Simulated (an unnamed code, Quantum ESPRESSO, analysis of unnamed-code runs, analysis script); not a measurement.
## N_i in AlN (P6_3mc): levels and formation energies (Quantum ESPRESSO)

Aim: transition levels and formation energies of N_i in AlN (P6_3mc), from a cell of 72 host atoms with 1 N put in.

Main program and level: Quantum ESPRESSO 7.5; Quantum ESPRESSO plane-wave DFT, PBEsol, GBRV 1.5 PBEsol potentials.

### 1. The starting structure

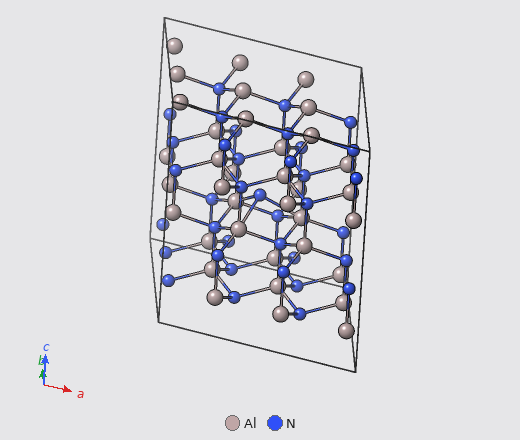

The starting structure, seen slightly off an axis (aluminium light grey, nitrogen blue). Bonds to atoms that aren't drawn are left out.

The cell holds 73 atoms: 36 Al and 37 N. Its edges and angles: a = 9.345 Å, b = 9.345 Å, c = 9.978 Å, α = 90.0°, β = 90.0°, γ = 120.0°. It derives from AlN (space group P6_3mc). Nearest the centre at fractional (0.667, 0.667, 0.345): N73 at 0.00 Å, Al65 at 2.03 Å, N67 at 2.03 Å, Al41 at 2.03 Å, N43 at 2.03 Å, Al33 at 2.04 Å, N35 at 2.04 Å, N68 at 2.37 Å.

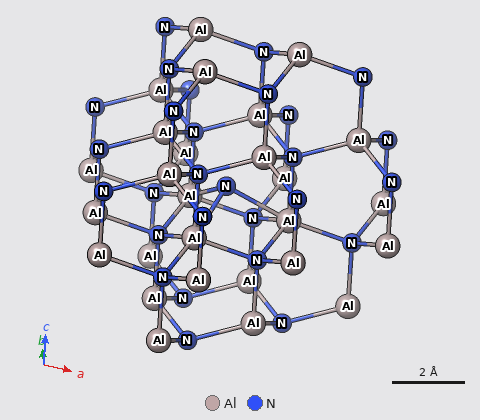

The atoms within 5 Å of the centre.

Structure file:

```
CELL_PARAMETERS angstrom
9.34497 0.00000 0.00000
-4.67248 8.09298 0.00000
0.00000 0.00000 9.97783
ATOMIC_POSITIONS crystal
Al 0.22222 0.11111 0.24956
Al 0.11111 0.22222 0.49956
N 0.22222 0.11111 0.44044
N 0.11111 0.22222 0.19044
Al 0.22222 0.11111 0.74956
Al 0.11111 0.22222 0.99956
N 0.22222 0.11111 0.94044
N 0.11111 0.22222 0.69044
Al 0.22222 0.44444 0.24956
Al 0.11111 0.55556 0.49956
N 0.22222 0.44444 0.44044
N 0.11111 0.55556 0.19044
Al 0.22222 0.44444 0.74956
Al 0.11111 0.55556 0.99956
N 0.22222 0.44444 0.94044
N 0.11111 0.55556 0.69044
Al 0.22222 0.77778 0.24956
Al 0.11111 0.88889 0.49956
N 0.22222 0.77778 0.44044
N 0.11111 0.88889 0.19044
Al 0.22222 0.77778 0.74956
Al 0.11111 0.88889 0.99956
N 0.22222 0.77778 0.94044
N 0.11111 0.88889 0.69044
Al 0.55556 0.11111 0.24956
Al 0.44444 0.22222 0.49956
N 0.55556 0.11111 0.44044
N 0.44444 0.22222 0.19044
Al 0.55556 0.11111 0.74956
Al 0.44444 0.22222 0.99956
N 0.55556 0.11111 0.94044
N 0.44444 0.22222 0.69044
Al 0.55556 0.44444 0.24956
Al 0.44444 0.55556 0.49956
N 0.55556 0.44444 0.44044
N 0.44444 0.55556 0.19044
Al 0.55556 0.44444 0.74956
Al 0.44444 0.55556 0.99956
N 0.55556 0.44444 0.94044
N 0.44444 0.55556 0.69044
Al 0.55556 0.77778 0.24956
Al 0.44444 0.88889 0.49956
N 0.55556 0.77778 0.44044
N 0.44444 0.88889 0.19044
Al 0.55556 0.77778 0.74956
Al 0.44444 0.88889 0.99956
N 0.55556 0.77778 0.94044
N 0.44444 0.88889 0.69044
Al 0.88889 0.11111 0.24956
Al 0.77778 0.22222 0.49956
N 0.88889 0.11111 0.44044
N 0.77778 0.22222 0.19044
Al 0.88889 0.11111 0.74956
Al 0.77778 0.22222 0.99956
N 0.88889 0.11111 0.94044
N 0.77778 0.22222 0.69044
Al 0.88889 0.44444 0.24956
Al 0.77778 0.55556 0.49956
N 0.88889 0.44444 0.44044
N 0.77778 0.55556 0.19044
Al 0.88889 0.44444 0.74956
Al 0.77778 0.55556 0.99956
N 0.88889 0.44444 0.94044
N 0.77778 0.55556 0.69044
Al 0.88889 0.77778 0.24956
Al 0.77778 0.88889 0.49956
N 0.88889 0.77778 0.44044
N 0.77778 0.88889 0.19044
Al 0.88889 0.77778 0.74956
Al 0.77778 0.88889 0.99956
N 0.88889 0.77778 0.94044
N 0.77778 0.88889 0.69044
N 0.66667 0.66667 0.34500
```

The host's dielectric constants go in as inputs: (4.51, 4.51, 4.73) along x, y and z for the electrons alone, (8.19, 8.19, 9.69) along x, y and z with the ions, from a response run on this crystal (DFPT, PBEsol, ph.x of Quantum ESPRESSO) at that run's own cell.

The cell's shortest repeat is 9.3 Å.

### 2. Quantum ESPRESSO: the charge states

Each charge needs its own total energy at its own relaxed structure. Quantum ESPRESSO starts from the structures that the unnamed code relaxed in the same cell. A uniform background keeps charged cells neutral.

Method: Quantum ESPRESSO plane-wave DFT, PBEsol, GBRV 1.5 PBEsol potentials. One state in full; the table below says how the others differ.

Input file pw.in:

```
&CONTROL
  calculation = 'relax'
  prefix = 'pwscf'
  outdir = './tmp'
  pseudo_dir = './pseudo'
  tprnfor = .true.
  disk_io = 'low'
  nstep = 70
  forc_conv_thr = 0.00078
  etot_conv_thr = 0.0001
/
&SYSTEM
  ibrav = 0
  nat = 73
  ntyp = 2
  ecutwfc = 40
  ecutrho = 324
  nbnd = 152
  occupations = 'fixed'
  tot_charge = -3
  nosym = .true.
/
&ELECTRONS
  conv_thr = 7d-08
  electron_maxstep = 100
  mixing_beta = 0.5
/
&IONS
  ion_dynamics = 'bfgs'
/
ATOMIC_SPECIES
Al    26.9815 al_pbesol_v1.uspp.F.UPF
N     14.0070 n_pbesol_v1.2.uspp.F.UPF
CELL_PARAMETERS angstrom
   9.3449669604   -0.0000000009    0.0000000000
  -4.6724836302    8.0929788684    0.0000000000
   0.0000000000    0.0000000000    9.9778324024
ATOMIC_POSITIONS crystal
Al     0.2230998283    0.1105297495    0.2501831331
Al     0.1119391707    0.2217950179    0.4959431011
[... 30 atom lines left out ...]
Al     0.5646977748    0.4629298231    0.2632075061
Al     0.4651477374    0.5663397881    0.4865824488
N      0.5391549101    0.4115228930    0.4579585091
N      0.4345214988    0.5505787277    0.1790133316
[... 4 atom lines left out ...]
Al     0.5645747114    0.7692535515    0.2628223511
[... 1 atom line left out ...]
N      0.5388417664    0.7951756594    0.4570848880
[... 14 atom lines left out ...]
Al     0.7678492396    0.5655865032    0.4869849174
[... 1 atom line left out ...]
N      0.7827829984    0.5506598697    0.1793827038
[... 4 atom lines left out ...]
Al     0.8708050917    0.7689062107    0.2631734862
Al     0.7674845008    0.8685044184    0.4865740833
N      0.9220746860    0.7941107084    0.4581295894
[... 5 atom lines left out ...]
N      0.6664545102    0.6673443615    0.3597864536
K_POINTS crystal
1
0.25 0.25 0.25 1.0
```

Input file pp_potential.in:

```
&INPUTPP
  prefix = 'pwscf'
  outdir = './tmp'
  filplot = 'potential.dat'
  plot_num = 11
/
&PLOT
  nfile = 1
  filepp(1) = 'potential.dat'
  iflag = 3
  output_format = 6
  fileout = 'potential.cube'
/
```

Started as:

```sh
OMP_NUM_THREADS=1 mpirun -n 8 pw.x -in pw.in > pw.out
OMP_NUM_THREADS=1 mpirun -n 8 pp.x -in pp_potential.in > pp_potential.out
```

What it wrote:

```text
[shortened: banners, details of potentials and solvers, and blank lines are left out]
     one sub-group per band group will be used
     scalapack distributed-memory algorithm (size of sub-group:  2*  2 procs)
     bravais-lattice index     =            0
     lattice parameter (alat)  =      17.6594  a.u.
     unit-cell volume          =    5092.3586 (a.u.)^3
     number of atoms/cell      =           73
     number of atomic types    =            2
     number of electrons       =       296.00
     number of Kohn-Sham states=          152
     kinetic-energy cutoff     =      40.0000  Ry
     charge density cutoff     =     324.0000  Ry
     scf convergence threshold =      7.0E-08
     mixing beta               =       0.5000
     number of iterations used =            8  plain     mixing
     energy convergence thresh.=      1.0E-04
     force convergence thresh. =      7.8E-04
     Exchange-correlation= SLA  PW   PSX  PSC
                           (   1   4  10   8   0   0   0)
     nstep                     =           70
     crystal axes: (cart. coord. in units of alat)
               a(1) = (   1.000000  -0.000000   0.000000 )
               a(2) = (  -0.500000   0.866025   0.000000 )
               a(3) = (   0.000000   0.000000   1.067723 )
     PseudoPot. # 1 for Al read from file:
     al_pbesol_v1.uspp.F.UPF
     Pseudo is Ultrasoft + core correction, Zval =  3.0
[...]
PseudoPot. # 2 for N  read from file:
     n_pbesol_v1.2.uspp.F.UPF
     Pseudo is Ultrasoft + core correction, Zval =  5.0
     atomic species   valence    mass     pseudopotential
     Al                3.00    26.98150     Al( 1.00)
[...]
k = 0.2500 0.4330 0.2341 ( 21770 PWs)   bands (ev):
    -7.9363  -7.6337  -7.5981  -7.4232  -7.1683  -7.1389  -6.7740  -6.6922
[...]
highest occupied, lowest unoccupied level (ev):     8.8614   11.9252
!    total energy              =    -988.62475393 Ry
     estimated scf accuracy    <       0.00000002 Ry
[...]
convergence has been achieved in  13 iterations
     Forces acting on atoms (cartesian axes, Ry/au):
     atom    1 type  1   force =    -0.00009195    0.00004923    0.00021013
[...]
Total force =     0.005354     Total SCF correction =     0.000365
[...]
number of scf cycles    =   1
     number of bfgs steps    =   0
     energy             new  =    -988.6247539320 Ry
     new trust radius        =       0.0018978265 bohr
[...]
ATOMIC_POSITIONS (crystal)
Al               0.2230962308        0.1105329683        0.2501942772
[...]
Self-consistent Calculation
[...]
k = 0.2500 0.4330 0.2341 ( 21770 PWs)   bands (ev):
    -7.9365  -7.6341  -7.5955  -7.4238  -7.1661  -7.1401  -6.7747  -6.6934
[...]
highest occupied, lowest unoccupied level (ev):     8.8754   11.9185
!    total energy              =    -988.62477069 Ry
[...]
convergence has been achieved in   6 iterations
     Forces acting on atoms (cartesian axes, Ry/au):
     atom    1 type  1   force =     0.00001254   -0.00000569    0.00005058
[...]
Total force =     0.001022     Total SCF correction =     0.000018
[...]
bfgs converged in   3 scf cycles and   2 bfgs steps
[...]
End of BFGS Geometry Optimization
     Final energy             =    -988.6247706948 Ry
[...]
ATOMIC_POSITIONS (crystal)
Al               0.2230947420        0.1105344070        0.2501999709
[...]
JOB DONE.
```

Run time: 65 s. Hardware: 8 MPI ranks of Arm Neoverse V2, shared host; peak memory 1.2 GiB.

The runs, on 8 MPI ranks of Arm Neoverse V2, shared host:

```csv
charge,moment held (μB),k-points,occupations,outcome,force calls,largest force component (eV/Å),time
−3,no spin,"one point at (¼, ¼, ¼)",fixed,converged,3,0.010,65 s
−1,no spin,"one point at (¼, ¼, ¼)",0.01 eV wide,converged,2,0.013,45 s
+1,no spin,"one point at (¼, ¼, ¼)",0.01 eV wide,converged,5,0.019,1.7 min
−3,2,"one point at (¼, ¼, ¼)",fixed,converged,2,0.0087,98 s
−2,1,"one point at (¼, ¼, ¼)",fixed,converged,2,0.018,1.7 min
0,1,"one point at (¼, ¼, ¼)",fixed,converged,3,0.014,2 min
```

### 3. Corrections and levels

A charged cell interacts with its periodic copies and the background. The energy of a point charge, screened by the host's static dielectric constant, removes the leading part. The potential at far atoms (Gaussian weight of 0.7 Å), less the host's and less the model's, gives a shift, which enters times the charge.

The host is the defect-free supercell at the same k-points; band edges come from the unit cell, dense mesh. Chemical potentials: Al (fcc) and N (N2 molecule), in the same program.

Quantum ESPRESSO, by state, in eV:

```csv
charge,moment (μB),"energy over the host, electrons at the valence top",point-charge term,shift at far sites,its spread,correction
−3,0,-260.074,2.348,0.154,0.076,1.887
−1,0,-266.653,0.261,0.087,0.069,0.174
+1,0,-269.625,0.261,0.028,0.102,0.289
−3,2,-257.778,2.348,0.206,0.063,1.731
−2,1,-262.272,1.044,0.133,0.070,0.778
0,1,-268.458,0.000,0.064,0.077,0.000
```

Potentials at atomic sites for charge −3, some of the atoms:

```csv
atom,"distance from the model charge, at the starting site (Å)",potential less the host's (eV),point-charge model (eV)
Al33,1.875,0.323,1.110
Al58,2.284,0.291,0.700
N36,2.474,0.330,0.542
N59,3.731,0.289,-0.042
Al62,3.874,-0.063,-0.052
Al38,3.916,-0.035,-0.062
Al45,4.365,-0.028,-0.143
N47,4.457,0.002,-0.156
Al17,4.847,0.162,-0.155
Al10,4.971,0.094,-0.185
N4,5.018,-0.018,-0.191
Al53,5.347,-0.175,-0.315
N8,5.854,-0.080,-0.322
Al6,5.889,-0.221,-0.325
Al29,6.265,-0.197,-0.355
```

Levels between the charges obtained, the lowest state of each, in eV from the valence top:

```csv
level,corrected,uncorrected
(+1/0),0.878,1.167
(0/−1),1.978,1.804
(−1/−2),4.986,4.382
(−2/−3),3.306,2.197
```

Limit set by the element alone; other compounds of these elements are not counted. Chemical potentials from the elements' reference states: Al 0.00 eV, N -2.98 eV. Formation energy by charge state (Al-rich; gap 4.08 eV):

```csv
charge,at valence top (eV),at conduction bottom (eV),correction included (eV)
+1,6.95,11.02,0.29
0,7.83,7.83,0.00
−1,9.81,5.73,0.17
−2,14.79,6.64,0.78
−3,18.10,5.87,1.89
```

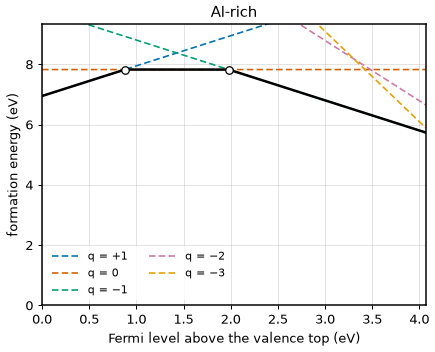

Formation energy against Fermi level; the thick line follows the lowest charge state and circles mark the transition levels.

Limit set by the element alone; other compounds of these elements are not counted. Chemical potentials from the elements' reference states: N 0.00 eV, Al -2.98 eV. Formation energies (N-rich), with the Fermi level at the valence top and at the conduction bottom (gap 4.08 eV):

```csv
charge,at valence top (eV),at conduction bottom (eV),correction included (eV)
+1,3.97,8.04,0.29
0,4.84,4.84,0.00
−1,6.82,2.75,0.17
−2,11.81,3.66,0.78
−3,15.11,2.89,1.89
```

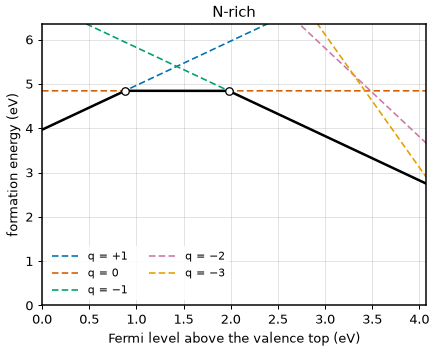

Formation energy against Fermi level; the thick line follows the lowest charge state and circles mark the transition levels.

### 4. Results

| Property | Result |
| --- | --- |
| gap of the host | 4.08 eV |
| level (plus 1/0) | 0.88 eV above the valence top |
| level (0/minus 1) | 1.98 eV above the valence top |
| formation energy at charge plus 1, Fermi level at the valence top, the exchanged atoms from their elements | 3.97 eV |
| formation energy at charge 0, Fermi level at the valence top, the exchanged atoms from their elements | 4.84 eV |
| formation energy at charge minus 1, Fermi level at the valence top, the exchanged atoms from their elements | 6.82 eV |

With Quantum ESPRESSO, N_i has (+1/0) at 0.88 and (0/−1) at 1.98 eV above the valence top, in a gap of 4.08 eV (charges −3 to +1 were run). The largest correction, 1.887 eV at charge −3, is 2.348 eV from the point charge and -0.462 eV from the shift. Of the steps between neighbouring charges, (−1/−2) (4.99 eV) lies outside the gap. Where such a step puts a carrier into a host band, it costs more at these k-points than at the band edge (no band-filling term is applied), and its value means little; where the carrier stays bound, the too small gap or a large relaxation puts the step outside. The step into charge −2 lies higher than the step out of it, so by these energies that charge is never the lowest (negative-U order). At this k-point the host supercell misses the unit cell's energy on a dense mesh by 0.016 eV an atom, so the levels may move on a mesh. The largest move off an ideal site is 0.3 Å at charge −2 and 1.4 Å at +1; each charge was relaxed from one start, so a lower structure may have been missed. At charge +1 filled and empty levels lie within 0.3 eV and only the state without spin was run, so a spin-aligned state could be lower. The added atom ends up to 1.4 Å from its starting site, where the model charge stands; other sites weren't tried, so a charge may sit in a place that isn't its lowest. The potential shift scatters over the far sites; times the charge that is up to 0.23 eV, a measure of how far the corrections hold. The elemental reference is the N2 molecule, taken at 0 K, with no correction of the binding and no zero-point energy. Keep in mind: one k-point off the zone centre stands for the whole zone; the host was not tested for a distortion of lower energy; PBEsol makes the gap too small and tends to spread out bound carriers.

[Logs are printed without paths, hosts, clocks, repeated set-up lines and the standing remarks that a program may print on its own settings, such as how far it seeks lower states.]

[Hosts, paths, dates, database ids (printed as entryN), source tags and the programs' standing remarks are cut or masked in the printed files.]

[Where a table of states has a column of steps, it counts the stored structures, which are thinned; the runs took as many ionic steps or more.]

[For some hosts the program warned that the k-mesh of the response run may be too coarse for force constants and the static dielectric constant; such warnings are not shown here.]
